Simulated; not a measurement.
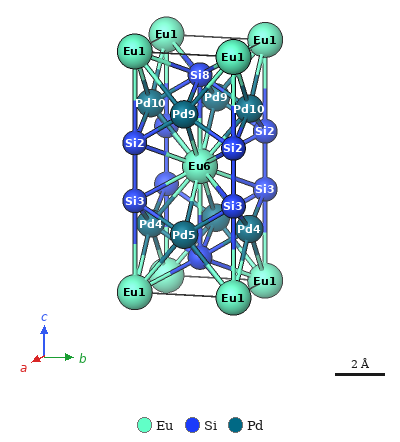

The structure as given in the input (ball-and-stick view of the cell of the calculation, seen slightly off an axis; atoms are numbered from 1 in the order of the input).

## EuPd2Si2: single-point calculation

EuPd2Si2 (I4/mmm, 10 atoms in the cell), computed with DFT PBE, scalar-relativistic, plane waves, PAW, spin-polarised.

The structure derives from a Materials Project entry. Figures and captions count atoms from 1; the log counts them from 0 in places.

Log
```
Eu: projections on atomic orbitals take those of the free atom [Kr 4d10] 4f7 5s2 5p6 5d0 6s2, of charge +0.00 (hamiltonian.pseudopotentials.projection_atoms); the dataset's partial waves leave at most 1.0e-3 of an orbital's norm unspanned inside its sphere
Engine: dft, x86_64-unknown-linux-gnu
Pseudopotentials: kind: paw
Pseudopotential: Eu, paw, valence charge 17, recommended cutoff 420 eV (normal), Eu.paw
Pseudopotential: Si, paw, valence charge 4, recommended cutoff 420 eV (normal), Si.paw
Pseudopotential: Pd, paw, valence charge 18, recommended cutoff 420 eV (normal), Pd.paw
Functional definition: PBE
  parameter kappa = 0.804
  parameter beta = 0.06672455060314922
  exchange = pbe_x(kappa = kappa, mu = beta*pi^2/3)
  correlation = pbe_c(beta = beta)
Crystal: 10 atoms, lattice volume = 179.992 Å³
Basis set: ecut = 420 eV, 3473 PW (Γ), exchange–correlation on 60×60×144 points (8 copies of the dense FFT grid, shifted against one another)
Bands: 82, of which v1, the nominal top of the filled ones, is band 61 counted from 1 (60 counted from 0)
Symmetry: 32 space group operations
Space group: I4/mmm (ITA 139), of the structure as read, at distance tolerance 5.6e-5 Å
Magnetic group: BNS 139.531 (UNI 1191), of the structure as read, at distance tolerance 5.6e-5 Å
k-points: 45 of 256
Non-local potential: Eu, projectors of the file, l = 0: 3, l = 1: 2, l = 2: 2, l = 3: 3
Non-local potential: Si, projectors of the file, l = 0: 2, l = 1: 2, l = 2: 2
Non-local potential: Pd, projectors of the file, l = 0: 2, l = 1: 2, l = 2: 2, l = 3: 1
PAW form: soft (Blöchl's): semilocal exchange-correlation on the pseudo side does not see the compensation charge
PAW one-centre angular grid: Eu, 590 points (default); XC on 64 Gauss nodes
PAW one-centre angular grid: Si, 110 points (default); XC on 64 Gauss nodes
PAW one-centre angular grid: Pd, 590 points (default); XC on 64 Gauss nodes
Initial density: superposition of atomic densities (chi_scale 0.1, normalization cell)
Starting moments: Σ|m| = 14 μB on 2 of 10 sites
Initial wavefunctions: pseudopotential atomic-orbital guess
Functional: x = pbe(κ = 0.804, μ = 0.2195149727645171), c = pbe(β = 0.06672455060314922)
SCF iter   1: F=—  HF=-47993.262688 eV  |F-HF|=—  |Δ(HF+E_count)|=         —  Δρ=2.48e-1 (↑2.48e-1 ↓1.43e-1)  dr2=2.83e2  dr2_m=2.89e1  M=12.420 μB ∫|m|=12.679 μB  β_m=0.30  ethr=3.10e-3  ⟨swp⟩=6.0  Hψ=28357  notcnv=0  defer=12
preconditioner: auto → Kerker (q_TF=auto, 2.557 Å⁻¹)  [metal: Δε(μ)=0.002 eV  Ē_g=7.730 eV  σ=0.050 eV  W_gap=0.02  n_scr=56 (ndim 8)  ℏωp=25.7 eV  f_vac=0.000  D(μ)=23.68/eV (n_scr^D=370)]
spin=Collinear: Kerker preconditioning applied to the charge; magnetization (m = ρ↑ − ρ↓) channel mixes plain (no charge-response kernel on spin).
SCF iter   2: F=—  HF=-47996.528913 eV  |F-HF|=—  |Δ(HF+E_count)|=    3.27e0  Δρ=4.03e-1 (↑4.03e-1 ↓1.56e-1)  dr2=5.55e2  dr2_m=3.04e1  M=3.969 μB ∫|m|=4.373 μB  β_m=0.30  ethr=3.10e-3  ⟨swp⟩=5.3  Hψ=19599  notcnv=0  defer=739
SCF iter   3: F=—  HF=-47979.676742 eV  |F-HF|=—  |Δ(HF+E_count)|=    1.69e1  Δρ=2.42e-1 (↑2.42e-1 ↓8.74e-2)  dr2=2.07e2  dr2_m=1.30e1  M=9.982 μB ∫|m|=10.095 μB  β_m=1.00  ethr=3.10e-3  ⟨swp⟩=4.2  Hψ=18265  notcnv=2  defer=762
SCF iter   4: F=—  HF=-47973.777370 eV  |F-HF|=—  |Δ(HF+E_count)|=    5.90e0  Δρ=1.67e-1 (↑1.67e-1 ↓1.45e-1)  dr2=1.77e0  dr2_m=3.99e1  M=13.668 μB ∫|m|=13.724 μB  β_m=1.00  ethr=3.10e-3  ⟨swp⟩=4.2  Hψ=14939  notcnv=0  defer=836
SCF iter   5: F=—  HF=-47965.540569 eV  |F-HF|=—  |Δ(HF+E_count)|=    8.24e0  Δρ=4.02e-2 (↑4.02e-2 ↓1.42e-2)  dr2=3.32e0  dr2_m=9.73e-1  M=14.154 μB ∫|m|=14.264 μB  β_m=1.00  ethr=1.45e-3  ⟨swp⟩=3.0  Hψ=16556  notcnv=0  defer=791
SCF iter   6: F=—  HF=-47970.585247 eV  |F-HF|=—  |Δ(HF+E_count)|=    5.04e0  Δρ=1.72e-2 (↑1.72e-2 ↓4.94e-3)  dr2=9.27e-1  dr2_m=8.46e-2  M=14.021 μB ∫|m|=14.123 μB  β_m=0.30  ethr=1.45e-3  ⟨swp⟩=3.0  Hψ=11842  notcnv=0  defer=788
Mixer restart at iter 6: flushing history
spin-set hold released at iteration 6 (site moments contracting): the magnetisation degrees of freedom join the quasi-Newton model from the next iteration; the mixer history was flushed
SCF iter   7: F=—  HF=-47973.257257 eV  |F-HF|=—  |Δ(HF+E_count)|=    2.67e0  Δρ=4.73e-2 (↑4.73e-2 ↓6.69e-3)  dr2=3.45e0  dr2_m=1.11e0  M=12.875 μB ∫|m|=12.990 μB  β_m=0.33  ethr=7.60e-4  ⟨swp⟩=3.6  Hψ=15478  notcnv=0  defer=789
SCF iter   8: F=—  HF=-47975.381310 eV  |F-HF|=—  |Δ(HF+E_count)|=    2.12e0  Δρ=4.53e-2 (↑4.53e-2 ↓7.16e-3)  dr2=4.62e0  dr2_m=6.94e-1  M=14.316 μB ∫|m|=14.406 μB  β_m=0.13  ethr=7.60e-4  ⟨swp⟩=3.9  Hψ=17015  notcnv=0  defer=782
SCF iter   9: F=—  HF=-47975.553569 eV  |F-HF|=—  |Δ(HF+E_count)|=   1.72e-1  Δρ=2.94e-2 (↑2.94e-2 ↓5.31e-3)  dr2=2.13e0  dr2_m=2.74e-1  M=14.183 μB ∫|m|=14.273 μB  β_m=0.31  ethr=7.60e-4  ⟨swp⟩=3.3  Hψ=13692  notcnv=0  defer=779
SCF iter  10: F=—  HF=-47975.984942 eV  |F-HF|=—  |Δ(HF+E_count)|=   4.31e-1  Δρ=9.12e-3 (↑9.12e-3 ↓3.00e-3)  dr2=2.73e-1  dr2_m=2.00e-2  M=13.883 μB ∫|m|=13.971 μB  β_m=0.39  ethr=7.60e-4  ⟨swp⟩=3.3  Hψ=14384  notcnv=0  defer=787
SCF iter  11: F=—  HF=-47975.981137 eV  |F-HF|=—  |Δ(HF+E_count)|=   3.80e-3  Δρ=4.71e-3 (↑4.71e-3 ↓1.78e-3)  dr2=8.25e-2  dr2_m=4.89e-3  M=13.797 μB ∫|m|=13.887 μB  β_m=0.44  ethr=2.24e-4  ⟨swp⟩=2.1  Hψ=8733  notcnv=0  defer=783
SCF iter  12: F=—  HF=-47975.981629 eV  |F-HF|=—  |Δ(HF+E_count)|=   4.92e-4  Δρ=4.30e-3 (↑4.30e-3 ↓4.31e-4)  dr2=3.22e-2  dr2_m=7.72e-3  M=13.625 μB ∫|m|=13.714 μB  β_m=0.61  ethr=6.76e-5  ⟨swp⟩=2.4  Hψ=7945  notcnv=0  defer=785
SCF iter  13: F=—  HF=-47975.981717 eV  |F-HF|=—  |Δ(HF+E_count)|=   8.73e-5  Δρ=3.90e-3 (↑3.90e-3 ↓3.63e-4)  dr2=2.80e-2  dr2_m=6.24e-3  M=13.628 μB ∫|m|=13.718 μB  β_m=0.81  ethr=2.64e-5  ⟨swp⟩=1.2  Hψ=6728  notcnv=0  defer=785
SCF iter  14: F=—  HF=-47975.980799 eV  |F-HF|=—  |Δ(HF+E_count)|=   9.18e-4  Δρ=1.41e-3 (↑1.41e-3 ↓1.69e-4)  dr2=4.00e-3  dr2_m=8.24e-4  M=13.669 μB ∫|m|=13.759 μB  β_m=0.70  ethr=2.30e-5  ⟨swp⟩=1.9  Hψ=7288  notcnv=0  defer=785
SCF iter  15: F=—  HF=-47975.980639 eV  |F-HF|=—  |Δ(HF+E_count)|=   1.60e-4  Δρ=1.77e-4 (↑1.77e-4 ↓2.38e-5)  dr2=5.97e-5  dr2_m=1.45e-5  M=13.690 μB ∫|m|=13.780 μB  β_m=0.76  ethr=3.28e-6  ⟨swp⟩=1.0  Hψ=6628  notcnv=0  defer=785
SCF iter  16: F=—  HF=-47975.980612 eV  |F-HF|=—  |Δ(HF+E_count)|=   2.69e-5  Δρ=3.59e-5 (↑3.59e-5 ↓1.85e-5)  dr2=4.39e-6  dr2_m=4.71e-7  M=13.693 μB ∫|m|=13.783 μB  β_m=0.77  ethr=4.89e-8  ⟨swp⟩=1.2  Hψ=7116  notcnv=0  defer=786
SCF iter  17: F=—  HF=-47975.980612 eV  |F-HF|=—  |Δ(HF+E_count)|=   5.95e-7  Δρ=9.01e-5 (↑9.01e-5 ↓6.92e-6)  dr2=1.53e-5  dr2_m=3.21e-6  M=13.692 μB ∫|m|=13.782 μB  β_m=0.77  ethr=3.60e-9  ⟨swp⟩=2.0  Hψ=10069  notcnv=0  defer=786
SCF iter  18: F=—  HF=-47975.980612 eV  |F-HF|=—  |Δ(HF+E_count)|=   6.68e-7  Δρ=1.68e-5 (↑1.68e-5 ↓2.82e-6)  dr2=5.82e-7  dr2_m=1.23e-7  M=13.694 μB ∫|m|=13.784 μB  β_m=0.78  ethr=3.60e-9  ⟨swp⟩=1.5  Hψ=7224  notcnv=0  defer=786
iter 19 met the thresholds in force, and the SCF goes on: an eigenvalue changes by 0.65 meV, over its tolerance of 0.50 meV (output.eigenvalues, Limitations)
SCF iter  19: F=-47975.980612 eV  HF=-47975.980612 eV  |F-HF|=2.27e-8  |Δ(HF+E_count)|=   1.81e-8  Δρ=3.86e-6 (↑3.86e-6 ↓5.35e-7)  dr2=2.67e-8  dr2_m=5.99e-9  M=13.693 μB ∫|m|=13.784 μB  β_m=0.89  ethr=8.20e-11  ⟨swp⟩=12.3  Hψ=36936  notcnv=0
iter 20 met the thresholds in force, and the SCF goes on: an eigenvalue changes by 0.87 meV, over its tolerance of 0.50 meV (output.eigenvalues, Limitations)
SCF iter  20: F=-47975.980612 eV  HF=-47975.980612 eV  |F-HF|=4.30e-8  |Δ(HF+E_count)|=   1.12e-9  Δρ=4.31e-6 (↑4.31e-6 ↓6.45e-7)  dr2=4.04e-8  dr2_m=7.29e-9  M=13.693 μB ∫|m|=13.784 μB  β_m=1.00  ethr=2.19e-11  ⟨swp⟩=1.8  Hψ=15306  notcnv=0
Mixer restart at iter 20: flushing history
SCF iter  21: F=-47975.980589 eV  HF=-47975.980613 eV  |F-HF|=2.38e-5  |Δ(HF+E_count)|=   9.67e-7  Δρ=1.02e-4 (↑1.02e-4 ↓1.17e-5)  dr2=2.25e-5  dr2_m=4.17e-6  M=13.691 μB ∫|m|=13.782 μB  β_m=1.00  ethr=2.19e-11  ⟨swp⟩=3.7  Hψ=15625  notcnv=0  κ⁻¹=1.0e0(r=1)
SCF iter  22: F=-47975.980612 eV  HF=-47975.980612 eV  |F-HF|=2.48e-9  |Δ(HF+E_count)|=   9.68e-7  Δρ=4.92e-7 (↑4.92e-7 ↓4.53e-7)  dr2=2.65e-9  dr2_m=3.98e-12  M=13.693 μB ∫|m|=13.784 μB  ethr=2.19e-11  ⟨swp⟩=2.7  Hψ=27431  notcnv=0
SCF 1 converged in 22 iterations: F = -47975.980612 eV  dr2 = 2.65e-9
  greatest PAW one-centre occupation: 1.000 electrons in one spin orbital (limit 2), on the Eu atom at site 5 (counted from 0), in its partial waves of l = 0
```

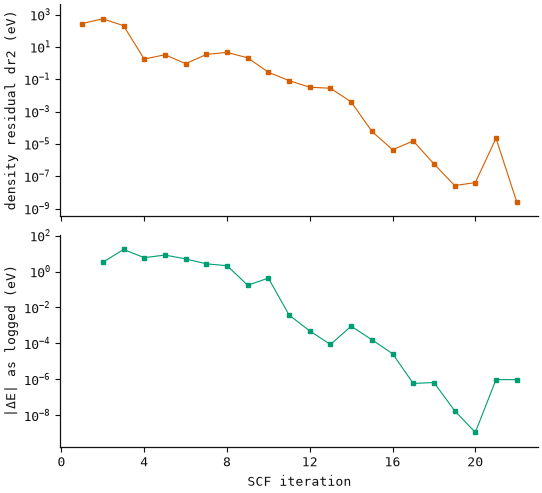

Convergence of the self-consistent field: density residual dr2 and size of the energy change against the SCF iteration. The residual falls unevenly and jumps up by a factor of two or more 3 times on the way down.

```
SCF converged after 22 iterations
an eigenvalue changed by more than its tolerance at an iteration that met the thresholds in force, so the SCF went on 2 times, its first undamped step at iteration 20: the last check found none over its tolerance
Magnetization: 13.6933 μB (67.8467 up, 54.1533 down)
Absolute magnetization: 13.7863 μB (∫|ρ↑−ρ↓|, with the PAW one-centre terms)
Spin contamination: 0.1779 ħ² per cell (⟨S²⟩ above its minimum at these occupations)
Per-site moments (μB) at R_I (Å): [(6.635029980151179, 1.3333176643666773), (-0.004072561694526571, 0.9938490761485107), (-0.0040725616945262435, 0.9938490761485107), (0.0110553249017005, 1.0253261833828802), (0.01105532490170077, 1.0253261833828802), (6.6350299801511765, 1.3333176643666773), (-0.004072561694525334, 0.9938490761485113), (-0.0040725616945256555, 0.9938490761485113), (0.01105532490170084, 1.02532618338288), (0.011055324901700728, 1.02532618338288)]
Free energy (F): -47975.980612 eV
Harris-Foulkes:  -47975.980612 eV  (|F-HF|=2.48e-9)
Internal energy: -47975.968808 eV  (E = F + TS)
E sigma→0 (E₀):  -47975.974710 eV
Entropy (-TS):   -0.011804 eV (-1.180 meV/atom)
Fermi energy:    14.159973 eV
--- Per-component energies (eV) ---
  E_band       = -786.834490
  E_kinetic    = 2938.393459
  E_local      = -14029.337434  (includes V_loc(G=0)·N_el)
  E_nonlocal   = 1883.432561
  E_hartree    = 5813.859495
  E_xc         = -1263.382377
  E_vxc        = -1457.064523  (∫ρ·V_xc dr)
  E_paw        = -29811.628340  (= ΣΔE_a)
  E_vpaw       = -1749.971639  (= ΣTr[D̂ρ^β])
  E_aug_tail   = 0.000872  (compensation charges beyond the density's cutoff)
  E_ewald      = -13507.307044
  E_smearing   = -0.011804  (= −TS)
  E_closure    = 0.000000  (closes the sum)
  Σ components = -47975.980612   (vs F -47975.980612, Δ=0.00e0)
--- Forces (eV/Å), atoms counted from 1 ---
  atom   1  Eu     0.00000000    -0.00000000     0.00000000
  atom   2  Si     0.00000000    -0.00000000     0.02178753
  atom   3  Si     0.00000000     0.00000000    -0.02178753
  atom   4  Pd     0.00000000    -0.00000000    -0.00000000
  atom   5  Pd     0.00000000    -0.00000000     0.00000000
  atom   6  Eu     0.00000000     0.00000000    -0.00000000
  atom   7  Si     0.00000000    -0.00000000     0.02178753
  atom   8  Si     0.00000000     0.00000000    -0.02178753
  atom   9  Pd     0.00000000    -0.00000000     0.00000000
  atom  10  Pd     0.00000000    -0.00000000     0.00000000
  max |Σ_I F_I| component: 7.81e-18 eV/Å
--- Stress (GPa, compression-positive) ---
        0.031169      -0.000000       0.000000
        0.000000       0.031169       0.000000
        0.000000       0.000000      -0.029062
  P = ⅓ Tr σ = 0.0111 GPa (0.111 kbar)
--- Band table (eV; the first three rows and the last of 90) ---
  k-point 0 ↑: bands = ["-70.7684", "-70.7684", "-70.7574", "-70.7574", "-36.5395", "-36.5395", "-36.5395", "-36.5395", "-36.4942", "-36.4940", "-36.4778", "-36.4777", "-36.4610", "-36.4610", "-36.4609", "-36.4609", "-26.8216", "-26.8209", "-5.5942", "-5.5682", "-5.5097", "-5.5097", "-5.5075", "-5.5075", "3.8621", "4.8055", "5.4674", "6.7690", "8.3123", "8.5371", "9.4660", "9.4660", "9.4985", "9.4985", "9.5265", "9.5510", "10.2620", "10.8220", "10.8220", "10.8323", "11.0551", "11.0551", "11.3546", "11.4106", "11.8353", "11.8388", "11.9661", "12.7681", "12.7682", "13.1204", "13.1204", "13.2062", "13.2062", "13.7461", "13.7461", "13.8573", "13.8588", "13.8848", "13.9006", "13.9006", "13.9144", "13.9386", "13.9490", "13.9490", "13.9508", "14.1813", "14.1813", "14.1909", "14.6467", "15.1596", "16.0358", "16.0358", "17.1701", "17.4925", "17.8056", "17.8306", "17.8306", "17.9814", "18.1404", "18.4419", "18.6331", "18.6345"]
  k-point 1 ↑: bands = ["-70.7684", "-70.7684", "-70.7574", "-70.7574", "-36.5395", "-36.5395", "-36.5395", "-36.5395", "-36.4942", "-36.4940", "-36.4777", "-36.4777", "-36.4610", "-36.4610", "-36.4609", "-36.4609", "-26.8215", "-26.8211", "-5.5905", "-5.5720", "-5.5094", "-5.5094", "-5.5079", "-5.5079", "3.9514", "4.5580", "5.7378", "6.5822", "8.4169", "8.5640", "9.4691", "9.4691", "9.4921", "9.4921", "9.5301", "9.5474", "10.3335", "10.8599", "10.8599", "10.8955", "11.0258", "11.0258", "11.0382", "11.2604", "11.8366", "11.8387", "12.4219", "12.7681", "12.7682", "13.1101", "13.1101", "13.1557", "13.1557", "13.7979", "13.7979", "13.8611", "13.8615", "13.8619", "13.8806", "13.8893", "13.8893", "13.9052", "13.9429", "13.9816", "13.9816", "14.1481", "14.1481", "14.1877", "14.3869", "15.0477", "16.2239", "16.2239", "17.2150", "17.4324", "17.4324", "17.4428", "17.8472", "18.0784", "18.4464", "18.5803", "18.7269", "18.7552"]
  k-point 2 ↑: bands = ["-70.7684", "-70.7684", "-70.7574", "-70.7574", "-36.5395", "-36.5395", "-36.5395", "-36.5395", "-36.4941", "-36.4941", "-36.4777", "-36.4777", "-36.4610", "-36.4610", "-36.4610", "-36.4610", "-26.8213", "-26.8213", "-5.5813", "-5.5813", "-5.5086", "-5.5086", "-5.5086", "-5.5086", "4.2028", "4.2028", "6.1788", "6.1788", "8.5526", "8.5526", "9.4789", "9.4789", "9.4789", "9.4789", "9.5387", "9.5387", "10.5919", "10.5919", "10.9471", "10.9471", "10.9471", "10.9471", "11.0631", "11.0631", "11.8381", "11.8381", "12.7681", "12.7681", "13.1068", "13.1068", "13.1068", "13.1068", "13.1934", "13.1934", "13.8570", "13.8570", "13.8570", "13.8570", "13.8706", "13.8706", "13.8728", "13.8728", "13.9609", "13.9609", "14.0670", "14.0670", "14.0670", "14.0670", "14.7478", "14.7478", "16.7424", "16.7424", "16.7424", "16.7424", "17.3265", "17.3265", "17.9546", "17.9546", "18.5034", "18.5034", "19.1398", "19.1398"]
  k-point 44 ↓: bands = ["-70.7535", "-70.7535", "-70.7535", "-70.7535", "-36.5394", "-36.5394", "-36.5394", "-36.5394", "-36.4762", "-36.4762", "-36.4762", "-36.4762", "-36.4442", "-36.4442", "-36.4442", "-36.4442", "-23.8326", "-23.8326", "-3.4440", "-3.4440", "-3.4440", "-3.4440", "-3.3538", "-3.3538", "5.1479", "5.1479", "7.1507", "7.1507", "8.9005", "8.9005", "8.9005", "8.9005", "10.4630", "10.4630", "10.4630", "10.4630", "10.5624", "10.5624", "10.7168", "10.7168", "10.7321", "10.7321", "10.7321", "10.7321", "11.4717", "11.4717", "11.4723", "11.4723", "11.8898", "11.8898", "13.0614", "13.0614", "13.0614", "13.0614", "13.6866", "13.6866", "13.6866", "13.6866", "16.9230", "16.9230", "18.2100", "18.2100", "18.2100", "18.2100", "18.4761", "18.4761", "18.4761", "18.4761", "18.5305", "18.5305", "18.5373", "18.5373", "18.6755", "18.6755", "19.2004", "19.2004", "20.2005", "20.2005", "20.3709", "20.3709", "20.3709", "20.3709"]
--- Löwdin populations: 10 sites ---
  site symbol       q [e]    m [muB]
     0     Eu     17.2536     6.8370
     1     Si      4.4410    -0.0121
     2     Si      4.4410    -0.0121
     3     Pd     17.2288     0.0122
     4     Pd     17.2288     0.0122
     5     Eu     17.2536     6.8370
     6     Si      4.4410    -0.0121
     7     Si      4.4410    -0.0121
     8     Pd     17.2288     0.0122
     9     Pd     17.2288     0.0122
  spilling = 0.006670 (of n_electrons = 122.000000)
```

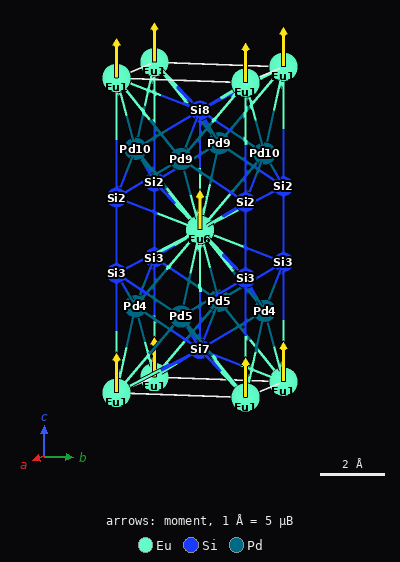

Magnetic moments of the sites as yellow arrows (ball-and-stick view of the cell of the calculation, seen slightly off an axis; atoms are numbered from 1 in the order of the input); small moments hardly show. The run is collinear, so the axis drawn is arbitrary. Site moments: Eu1, Eu6 (6.64 μB). They are counted near the atoms and needn't add up to the moment of the cell.

This output came from the following input.

The input
```yaml
crystal:
  lattice:
    - [4.2418035876, 0.0, 0.0]
    - [0.0, 4.2418035876, 0.0]
    - [0.0, 0.0, 10.0035293601]
  atoms:
    - { symbol: Eu, position: [0.0, 0.0, 0.0], spin: 7.0 }
    - { symbol: Si, position: [0.0, 0.0, 0.6204240527] }
    - { symbol: Si, position: [0.0, 0.0, 0.3795759473] }
    - { symbol: Pd, position: [0.5, 0.0, 0.25] }
    - { symbol: Pd, position: [0.0, 0.5, 0.25] }
    - { symbol: Eu, position: [0.5, 0.5, 0.5], spin: 7.0 }
    - { symbol: Si, position: [0.5, 0.5, 1.1204240527] }
    - { symbol: Si, position: [0.5, 0.5, 0.8795759473] }
    - { symbol: Pd, position: [1.0, 0.5, 0.75] }
    - { symbol: Pd, position: [0.5, 1.0, 0.75] }
basis:
  ecutwfc: 420
  ecutrho_ratio: 4
kpoints:
  mp_grid: { grid: [8, 8, 4] }
hamiltonian:
  xc: pbe
scf:
  occupations: { method: gaussian, width: 0.05 }
  lower_state_search: "off"
output:
  forces: true
  stress: true
  eigenvalues: true
  populations: true
magnetization:
  spin_polarized: true
```

Command:
```bash
dft run input.yaml --threads 4 --pin off --max-ram 10240MiB --backend cpu --events-out ev --progress --plain --runs-dir out
```

Results in brief

```tsv
quantity	value
outcome	converged
space group (tolerance 0.01 Å)	I4/mmm (139)
electrons treated	122
free energy	−47975.9806 eV
Fermi energy	14.160 eV
gap on the k-point mesh	none (metallic)
net moment of the cell	13.69 μB
integrated absolute moment	13.79 μB
pressure	0.01 GPa
largest force (length of the vector)	0.022 eV/Å
hardware	4 threads of Intel Xeon @ 2.50GHz (Skylake/Cascade Lake), 64 GiB of memory available, shared host
wall time	52 s (CPU time 3.3 min)
peak memory	1.3 GiB
```
